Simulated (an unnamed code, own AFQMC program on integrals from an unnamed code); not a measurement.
# GeH− (singlet): quantum Monte Carlo beside coupled cluster at distance Ge1–H2 = 4.430 Å, aug-cc-pVDZ

How near does AFQMC come to the top of the ladder for GeH− (singlet)?

The runs use the unnamed code, Gaussian basis, and an in-house AFQMC program on its integrals; all values are calculated; aug-cc-pVDZ, frozen cores.

Plan: Full CI; CCSD(T) on RHF; Full CI; PBE (unrestricted); CCSDT(Q) on RHF; CCSDTQ on RHF; r2SCAN (unrestricted); PBE0 (unrestricted); B3LYP (unrestricted); wB97M-V (unrestricted); B2PLYP (unrestricted); Phaseless AFQMC, CISD trial on RHF; Free-projection AFQMC, CISD trial on RHF; UHF; CCSD(T) on UHF; Full CI in the symmetry of the determinant; CCSDT(Q) on UHF; CCSDTQ on UHF; Phaseless AFQMC, CISD trial on UHF; Free-projection AFQMC, CISD trial on UHF.

10 further runs of the same task are left out: 10 that didn't finish.

## 1. The geometry

The geometry derives from a PBE0/def2-TZVPD stationary point (not a proven minimum). One bond is set to the value named and the two fragments are kept rigid. No spin-orbit coupling is included. The filled d shell of Ge may be among the frozen orbitals whatever the setting's name suggests; the logs give the count.

2 atoms, charge -1, spin multiplicity 1.

Atoms are counted from 1 here; the program's logs count them from 0.

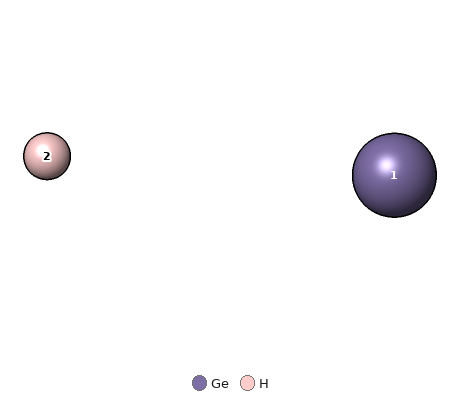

The geometry (germanium purple, hydrogen pink); atoms are numbered from 1 in the order of the file.

As a file:

```xyz
2
GeH
Ge    0.0000    0.0000    0.0000
H     0.0000    0.0000    4.4300
```

## 2. Full CI

Contents of in.yaml:

```yaml
crystal:
  periodic: [false, false, false]
  atoms:
    - {symbol: Ge, position_ang: [0.000000, 0.000000, 0.000000]}
    - {symbol: H, position_ang: [0.000000, 0.000000, 4.430000]}
basis:
  gaussian: {orbitals: aug-cc-pVDZ}
total_charge: -1
correlation: {method: fci, electrons: outside_noble_gas}
```

Command:

```bash
$ dft run in.yaml --threads 1 --pin off --events-out ev --progress --plain --max-ram 16896MiB --backend cuda --devices 0, --max-vram 18GiB
```

Log:

```text
Functional definition: HF
  name "HF"
  cite "Fock, Z. Phys. 61, 126 (1930) doi:10.1007/BF01340294"
  parent pbe
  exchange = exact_x
  correlation = 0
774 factors; integrals over basis functions are off by at most 1.5e-7 eV
mean field evaluation 1: about -56480.2059 eV, gradient 1.7e1 eV
mean field evaluation 2: about -56480.2028 eV, gradient 1.7e1 eV
mean field evaluation 4: about -56483.3361 eV, gradient 3.0e0 eV
mean field evaluation 8: about -56483.5375 eV, gradient 1.5e-1 eV
mean field evaluation 16: about -56482.9818 eV, gradient 3.8e-1 eV
mean field evaluation 32: about -56482.9840 eV, gradient 3.2e-2 eV
mean field evaluation 64: about -56483.4605 eV, gradient 2.1e0 eV
mean field evaluation 96: about -56482.9839 eV, gradient 7.3e-2 eV
mean field -56483.53852923 eV, -2075.7317550317 hartree, gradient 4.6e-6 eV, S^2 0.000000; 11 other end points of the search recorded, 0 dependent functions left out; unrestricted orbitals would lower it
determinant -56483.53852923 eV, -2075.7317550317 hartree, with singles and doubles -56486.78121082 eV, -2075.8509213821 hartree
determinant -56482.98401434 eV, -2075.7113769853 hartree, with singles and doubles -56486.17493395 eV, -2075.8286411181 hartree
unrestricted determinant -56485.48035731 eV, -2075.8031158974 hartree, S^2 2.0094
14 core orbitals not correlated: weight in the atoms' cores, before any rotation towards them, 1.000 or more for the frozen orbitals, at most 0.000 for the correlated occupied ones
reference -56483.53852923 eV, -2075.7317550317 hartree; 3, 3 occupied and 28, 28 virtual orbitals, 774 factors
state -56487.26115612 eV, -2075.8685590465 hartree
Total energy: -56487.26115612 eV, -2075.8685590465 hartree
```

It took 5.5 s on 1 × NVIDIA H100 80GB HBM3 with 1 thread of AMD EPYC 7R13 (Zen 3), shared host; peak host memory 1.5 GiB.

From the report: 5,065,957 determinants, symmetry A1.

## 3. CCSD(T) on RHF

in.yaml, as its differences from that of step 2:

```diff
@@ -8,2 +8,3 @@
 total_charge: -1
-correlation: {method: fci, electrons: outside_noble_gas}
+magnetization: {spin_polarized: false}
+correlation: {method: ccsd_t, electrons: outside_noble_gas, hamiltonian_folder: ham}
```

The command is unchanged.

Log, shortened:

```text
Functional definition: HF
  name "HF"
  cite "Fock, Z. Phys. 61, 126 (1930) doi:10.1007/BF01340294"
  parent pbe
[...]
493 factors; integrals over basis functions are off by at most 8.0e-4 eV
[...]
mean field -56483.53852749 eV, -2075.7317549678 hartree, gradient 4.6e-6 eV, S^2 0.000000; 11 other end points of the search recorded, 0 dependent functions left out; unrestricted orbitals would lower it
[...]
determinant -56483.53852749 eV, -2075.7317549678 hartree, with singles and doubles -56486.78120902 eV, -2075.8509213161 hartree
determinant -56482.98401248 eV, -2075.7113769171 hartree, with singles and doubles -56486.17497706 eV, -2075.8286427023 hartree
unrestricted determinant -56485.48035604 eV, -2075.8031158508 hartree, S^2 2.0093
14 core orbitals not correlated: weight in the atoms' cores, before any rotation towards them, 1.000 or more for the frozen orbitals, at most 0.000 for the correlated occupied ones
reference -56483.53852749 eV, -2075.7317549678 hartree; 3, 3 occupied and 28, 28 virtual orbitals, 493 factors
second order -2.17901571 eV of doubles, -0.00000000 eV of singles
cycle   1  -3.24698426 eV  change   -4.3e-3 eV  update   1.9e-2
[...]
cycle  22  -3.29328216 eV  change   -2.7e-6 eV  update   2.5e-6
perturbative correction -0.21765614 eV, -0.0079987156 hartree
Total energy: -56487.04946579 eV, -2075.8607795705 hartree
```

Wall time 3.4 s (1 × NVIDIA H100 80GB HBM3 with 1 thread of AMD EPYC 7R13 (Zen 3), shared host); peak host memory 1.5 GiB.

From the report: correlation -3.5109 eV; T1 0.113; largest double amplitude 0.30.

This run also writes the integrals to the folder ham.

## 4. Full CI

Contents of in.yaml:

```yaml
hamiltonian:
  integrals:
    folder: ../ham
correlation: {method: fci}
```

Same command.

Log:

```text
Functional definition: HF
  name "HF"
  cite "Fock, Z. Phys. 61, 126 (1930) doi:10.1007/BF01340294"
  parent pbe
  exchange = exact_x
  correlation = 0
reference -56483.53852749 eV, -2075.7317549678 hartree; 3, 3 occupied and 28, 28 virtual orbitals, 493 factors
state -56487.26115565 eV, -2075.8685590294 hartree
Total energy: -56487.26115565 eV, -2075.8685590294 hartree
```

Run time: 6.5 s. Hardware: 1 × NVIDIA H100 80GB HBM3 with 1 thread of AMD EPYC 7R13 (Zen 3), shared host; peak host memory 1.5 GiB.

From the report: 5,065,957 determinants.

## 5. PBE (unrestricted)

Contents of in.yaml:

```yaml
crystal:
  periodic: [false, false, false]
  atoms:
    - {symbol: Ge, position_ang: [0.000000, 0.000000, 0.000000]}
    - {symbol: H, position_ang: [0.000000, 0.000000, 4.430000]}
basis:
  gaussian: {orbitals: aug-cc-pVDZ}
total_charge: -1
magnetization: {spin_polarized: true, initial_magnetization: 0}
hamiltonian: {xc: {name: PBE}}
output: {orbitals: {seedname: orbitals}}
```

Command:

```bash
$ dft run in.yaml --threads 1 --pin off --events-out ev --progress --plain --max-ram 5632MiB --backend cpu
```

Log, shortened:

```text
Functional definition: PBE
  name "PBE"
  cite "Perdew, Burke & Ernzerhof, Phys. Rev. Lett. 77, 3865 (1996) doi:10.1103/PhysRevLett.77.3865"
  parent pbe
[...]
503 factors; their error is unknown
[...]
mean field -56521.53775621 eV, -2077.1282008663 hartree, gradient 2.9e-6 eV, S^2 1.480095; 16 other end points of the search recorded, 0 dependent functions left out
reference -56521.53779444 eV, -2077.1282022712 hartree; 17, 17 occupied and 28, 28 virtual orbitals, 503 factors
Total energy: -56521.53779444 eV, -2077.1282022712 hartree
```

Wall time 10 s (1 thread of AMD EPYC 7R13 (Zen 3), shared host); peak memory 1.5 GiB.

From the report: ⟨S²⟩ of the determinant 1.480 (pure singlet: 0.00). The determinant is far from a pure spin state, so its energy mixes those of several spin states (harmless only where they are near-degenerate, as at dissociation).

## 6. CCSDT(Q) on RHF

Contents of in.yaml:

```yaml
crystal:
  periodic: [false, false, false]
  atoms:
    - {symbol: Ge, position_ang: [0.000000, 0.000000, 0.000000]}
    - {symbol: H, position_ang: [0.000000, 0.000000, 4.430000]}
basis:
  gaussian: {orbitals: aug-cc-pVDZ}
total_charge: -1
magnetization: {spin_polarized: false}
correlation: {method: ccsdt_q, electrons: outside_noble_gas}
```

Command:

```bash
$ dft run in.yaml --threads 1 --pin off --events-out ev --progress --plain --max-ram 16896MiB --backend cuda --devices 0, --max-vram 18GiB
```

Log, shortened:

```text
Functional definition: HF
  name "HF"
  cite "Fock, Z. Phys. 61, 126 (1930) doi:10.1007/BF01340294"
  parent pbe
[...]
774 factors; integrals over basis functions are off by at most 1.5e-7 eV
[...]
mean field -56483.53852923 eV, -2075.7317550317 hartree, gradient 4.6e-6 eV, S^2 0.000000; 11 other end points of the search recorded, 0 dependent functions left out; unrestricted orbitals would lower it
[...]
determinant -56483.53852923 eV, -2075.7317550317 hartree, with singles and doubles -56486.78121082 eV, -2075.8509213821 hartree
determinant -56482.98401434 eV, -2075.7113769853 hartree, with singles and doubles -56486.17493377 eV, -2075.8286411116 hartree
unrestricted determinant -56485.48035731 eV, -2075.8031158974 hartree, S^2 2.0094
14 core orbitals not correlated: weight in the atoms' cores, before any rotation towards them, 1.000 or more for the frozen orbitals, at most 0.000 for the correlated occupied ones
reference -56483.53852923 eV, -2075.7317550317 hartree; 3, 3 occupied and 28, 28 virtual orbitals, 774 factors
second order -2.17902057 eV of doubles, -0.00000000 eV of singles
cycle   1  -2.74429862 eV  change   -5.7e-1 eV  update   1.1e-1
[...]
cycle  48  -3.67146581 eV  change   -1.8e-7 eV  update   1.3e-7
perturbative correction -0.11913635 eV, -0.0043781802 hartree
WARN: these amplitudes may be one of several solutions (largest doubles amplitude 0.75, level shift 0.00 eV)
Total energy: -56487.32913139 eV, -2075.8710570919 hartree
```

Wall time 3.9 s (1 × NVIDIA H100 80GB HBM3 with 1 thread of AMD EPYC 7R13 (Zen 3), shared host); peak host memory 1.5 GiB.

From the report: correlation -3.7906 eV; T1 0.195; largest double amplitude 0.75. The report flags that the cluster equations may have other roots.

## 7. CCSDTQ on RHF

in.yaml, as its differences from that of step 6:

```diff
@@ -9,2 +9,2 @@
 magnetization: {spin_polarized: false}
-correlation: {method: ccsdt_q, electrons: outside_noble_gas}
+correlation: {method: ccsdtq, electrons: outside_noble_gas}
```

The command is unchanged.

Log, shortened:

```text
Functional definition: HF
  name "HF"
  cite "Fock, Z. Phys. 61, 126 (1930) doi:10.1007/BF01340294"
  parent pbe
[...]
774 factors; integrals over basis functions are off by at most 1.5e-7 eV
[...]
mean field -56483.53852923 eV, -2075.7317550317 hartree, gradient 4.6e-6 eV, S^2 0.000000; 11 other end points of the search recorded, 0 dependent functions left out; unrestricted orbitals would lower it
[...]
determinant -56483.53852923 eV, -2075.7317550317 hartree, with singles and doubles -56486.78121082 eV, -2075.8509213821 hartree
determinant -56482.98401434 eV, -2075.7113769853 hartree, with singles and doubles -56486.17493377 eV, -2075.8286411116 hartree
unrestricted determinant -56485.48035731 eV, -2075.8031158974 hartree, S^2 2.0094
14 core orbitals not correlated: weight in the atoms' cores, before any rotation towards them, 1.000 or more for the frozen orbitals, at most 0.000 for the correlated occupied ones
reference -56483.53852923 eV, -2075.7317550317 hartree; 3, 3 occupied and 28, 28 virtual orbitals, 774 factors
second order -2.17902057 eV of doubles, -0.00000000 eV of singles
cycle   1  -2.74429862 eV  change   -5.7e-1 eV  update   1.1e-1
[...]
cycle  16  -3.71333577 eV  change   -1.9e-7 eV  update   4.8e-7
WARN: these amplitudes may be one of several solutions (largest doubles amplitude 0.85, level shift 0.00 eV)
Total energy: -56487.25186500 eV, -2075.8682176044 hartree
```

Run time: 4.5 s. Hardware: 1 × NVIDIA H100 80GB HBM3 with 1 thread of AMD EPYC 7R13 (Zen 3), shared host; peak host memory 1.5 GiB.

From the report: correlation -3.7133 eV; T1 0.199; largest double amplitude 0.85. The report flags that the cluster equations may have other roots.

## 8. r2SCAN (unrestricted)

in.yaml, as its differences from that of step 7:

```diff
@@ -8,3 +8,3 @@
 total_charge: -1
-magnetization: {spin_polarized: false}
-correlation: {method: ccsdtq, electrons: outside_noble_gas}
+magnetization: {spin_polarized: true, initial_magnetization: 0}
+hamiltonian: {xc: {name: r2SCAN}}
```

Command:

```bash
$ dft run in.yaml --threads 1 --pin off --events-out ev --progress --plain --max-ram 5632MiB --backend cpu
```

Log, shortened:

```text
Functional definition: r2SCAN
  name "r2SCAN"
  cite "Furness, Kaplan, Ning, Perdew & Sun, J. Phys. Chem. Lett. 11, 8208 (2020) doi:10.1021/acs.jpclett.0c02405"
  cite "Furness, Kaplan, Ning, Perdew & Sun, J. Phys. Chem. Lett. 11, 9248 (2020) doi:10.1021/acs.jpclett.0c03077"
  parent r2scan
[...]
503 factors; their error is unknown
[...]
mean field -56529.82291986 eV, -2077.4326750146 hartree, gradient 1.2e-6 eV, S^2 1.633033; 13 other end points of the search recorded, 0 dependent functions left out
reference -56529.82297906 eV, -2077.4326771903 hartree; 17, 17 occupied and 28, 28 virtual orbitals, 503 factors
Total energy: -56529.82297906 eV, -2077.4326771903 hartree
```

It took 17 s on 1 thread of AMD EPYC 7R13 (Zen 3), shared host; peak memory 1.5 GiB.

From the report: ⟨S²⟩ of the determinant 1.633 (pure singlet: 0.00). The determinant is far from a pure spin state, so its energy mixes those of several spin states (harmless only where they are near-degenerate, as at dissociation).

## 9. PBE0 (unrestricted)

in.yaml, as its differences from that of step 8:

```diff
@@ -9,2 +9,3 @@
 magnetization: {spin_polarized: true, initial_magnetization: 0}
-hamiltonian: {xc: {name: r2SCAN}}
+hamiltonian: {xc: {name: PBE0}}
+output: {orbitals: {seedname: orbitals}}
```

Same command.

Log, shortened:

```text
Functional definition: PBE0
  name "PBE0"
  cite "Adamo & Barone, J. Chem. Phys. 110, 6158 (1999) doi:10.1063/1.478522"
  cite "Perdew, Burke & Ernzerhof, Phys. Rev. Lett. 77, 3865 (1996) doi:10.1103/PhysRevLett.77.3865"
  parent pbe
[...]
493 factors; integrals over basis functions are off by at most 8.0e-4 eV
[...]
mean field -56522.78830699 eV, -2077.1741577600 hartree, gradient 1.3e-6 eV, S^2 1.594903; 24 other end points of the search recorded, 0 dependent functions left out
reference -56522.78833664 eV, -2077.1741588495 hartree; 17, 17 occupied and 28, 28 virtual orbitals, 493 factors
Total energy: -56522.78833664 eV, -2077.1741588495 hartree
```

Wall time 13 s (1 thread of AMD EPYC 7R13 (Zen 3), shared host); peak memory 1.5 GiB.

From the report: ⟨S²⟩ of the determinant 1.595 (pure singlet: 0.00). The determinant is far from a pure spin state, so its energy mixes those of several spin states (harmless only where they are near-degenerate, as at dissociation).

## 10. B3LYP (unrestricted)

in.yaml, as its differences from that of step 9:

```diff
@@ -9,3 +9,2 @@
 magnetization: {spin_polarized: true, initial_magnetization: 0}
-hamiltonian: {xc: {name: PBE0}}
-output: {orbitals: {seedname: orbitals}}
+hamiltonian: {xc: {name: B3LYP}}
```

Launched as before.

Log, shortened:

```text
Functional definition: B3LYP
  name "B3LYP"
  cite "Stephens, Devlin, Chabalowski & Frisch, J. Phys. Chem. 98, 11623 (1994) doi:10.1021/j100096a001"
  cite "Becke, Phys. Rev. A 38, 3098 (1988) doi:10.1103/PhysRevA.38.3098"
  cite "Lee, Yang & Parr, Phys. Rev. B 37, 785 (1988) doi:10.1103/PhysRevB.37.785"
  cite "Vosko, Wilk & Nusair, Can. J. Phys. 58, 1200 (1980) doi:10.1139/p80-159"
[...]
493 factors; integrals over basis functions are off by at most 8.0e-4 eV
[...]
mean field -56531.58957904 eV, -2077.4975985420 hartree, gradient 3.0e-6 eV, S^2 1.511289; 23 other end points of the search recorded, 0 dependent functions left out
reference -56531.58976973 eV, -2077.4976055496 hartree; 17, 17 occupied and 28, 28 virtual orbitals, 493 factors
Total energy: -56531.58976973 eV, -2077.4976055496 hartree
```

Run time: 14 s. Hardware: 1 thread of AMD EPYC 7R13 (Zen 3), shared host; peak memory 1.5 GiB.

From the report: ⟨S²⟩ of the determinant 1.511 (pure singlet: 0.00). The determinant is far from a pure spin state, so its energy mixes those of several spin states (harmless only where they are near-degenerate, as at dissociation).

## 11. wB97M-V (unrestricted)

in.yaml, as its differences from that of step 10:

```diff
@@ -9,2 +9,3 @@
 magnetization: {spin_polarized: true, initial_magnetization: 0}
-hamiltonian: {xc: {name: B3LYP}}
+hamiltonian: {xc: {name: wB97M-V}}
+output: {orbitals: {seedname: orbitals}}
```

Same command.

Log, shortened:

```text
Functional definition: wB97M-V
  name "wB97M-V"
  cite "Mardirossian & Head-Gordon, J. Chem. Phys. 144, 214110 (2016) doi:10.1063/1.4952647"
  cite "Becke, J. Chem. Phys. 107, 8554 (1997) doi:10.1063/1.475007"
  cite "Vydrov & Van Voorhis, J. Chem. Phys. 133, 244103 (2010) doi:10.1063/1.3521275"
  # Of w^i u^j: cxij and so on, Table III.
[...]
  gx(w, u) = 1 - cx + cx01*u + cx10*w
  gss(w, u) = css00 + css04*u^4 + css10*w + css20*w^2 + css43*w^4*u^3
  gos(w, u) = cos00 + cos10*w + (cos20 + cos21*u)*w^2 + (cos60 + cos61*u)*w^6
[...]
      + integral(e_c_pw_mod_opposite_spin*gos(b97_w_opposite, b97_u_opposite)) + vv10(b, c)
493 factors; integrals over basis functions are off by at most 8.0e-4 eV
171 factors; integrals over basis functions are off by at most 4.8e-4 eV
[...]
mean field -56526.47739309 eV, -2077.3097291735 hartree, gradient 4.2e-6 eV, S^2 1.560009; 15 other end points of the search recorded, 0 dependent functions left out
reference -56526.47742652 eV, -2077.3097304023 hartree; 17, 17 occupied and 28, 28 virtual orbitals, 493 factors
Total energy: -56526.47742652 eV, -2077.3097304023 hartree
```

It took 24 s on 1 thread of AMD EPYC 7R13 (Zen 3), shared host; peak memory 1.5 GiB.

From the report: ⟨S²⟩ of the determinant 1.560 (pure singlet: 0.00). The determinant is far from a pure spin state, so its energy mixes those of several spin states (harmless only where they are near-degenerate, as at dissociation).

## 12. B2PLYP (unrestricted)

in.yaml, as its differences from that of step 11:

```diff
@@ -9,3 +9,3 @@
 magnetization: {spin_polarized: true, initial_magnetization: 0}
-hamiltonian: {xc: {name: wB97M-V}}
-output: {orbitals: {seedname: orbitals}}
+hamiltonian: {xc: {name: B2PLYP}}
+correlation: {electrons: outside_noble_gas}
```

The command is unchanged.

Log, shortened:

```text
Functional definition: B2PLYP
  name "B2PLYP"
  cite "Grimme, J. Chem. Phys. 124, 034108 (2006) doi:10.1063/1.2148954"
  cite "Becke, Phys. Rev. A 38, 3098 (1988) doi:10.1103/PhysRevA.38.3098"
  cite "Lee, Yang & Parr, Phys. Rev. B 37, 785 (1988) doi:10.1103/PhysRevB.37.785"
[...]
493 factors; integrals over basis functions are off by at most 8.0e-4 eV
[...]
mean field -56517.92851813 eV, -2076.9955638134 hartree, gradient 7.2e-8 eV, S^2 1.705726; 19 other end points of the search recorded, 0 dependent functions left out
14 core orbitals not correlated: weight in the atoms' cores, before any rotation towards them, 1.000 or more for the frozen orbitals, at most 0.000 for the correlated occupied ones
reference -56517.92863612 eV, -2076.9955681495 hartree; 3, 3 occupied and 28, 28 virtual orbitals, 493 factors
second order -2.13524610 eV of doubles, -0.00000000 eV of singles
Total energy: -56518.50515257 eV, -2077.0167547381 hartree
```

Run time: 11 s. Hardware: 1 thread of AMD EPYC 7R13 (Zen 3), shared host; peak memory 1.5 GiB.

From the report: ⟨S²⟩ of the determinant 1.706 (pure singlet: 0.00). The determinant is far from a pure spin state, so its energy mixes those of several spin states (harmless only where they are near-degenerate, as at dissociation).

[end of part 1 of 2]
